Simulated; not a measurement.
# How the atoms sit in MgSe

MgSe, hexagonal, space group P6₃mc (No. 186); a = 4.218 Å and c = 6.793 Å. The picture shows the structure after relaxing cell and atoms with PBEsol.

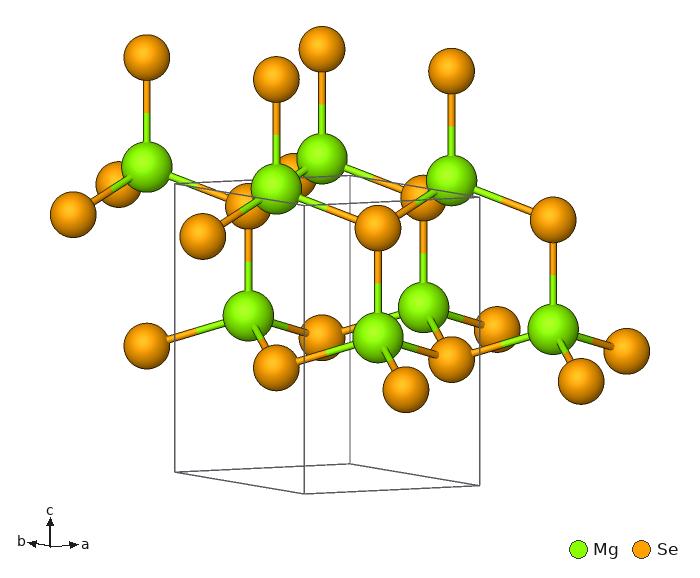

The frame is the conventional cell. Atoms beyond the cell are drawn where they complete the neighbours of those inside.

Each Mg has four Se neighbours, 2.57–2.58 Å away, at the corners of a tetrahedron. The MgSe₄ tetrahedra share corners with one another. Each Se is bound to four Mg. The bonds link all atoms into one three-dimensional net.

With 2 formula units in a cell of 104.6 Å³ the density is 3.28 g/cm³. This is not the usual form of MgSe, which has the space group Fm3̄m.

Cost of the run (cell relaxation, PBEsol, MgSe, 4 atoms, k-mesh 7×7×4, cutoff 420 eV): 6.3 s of wall time on 4 threads of Intel Xeon Platinum 8259CL at 2.50GHz (Skylake/Cascade Lake), shared host.
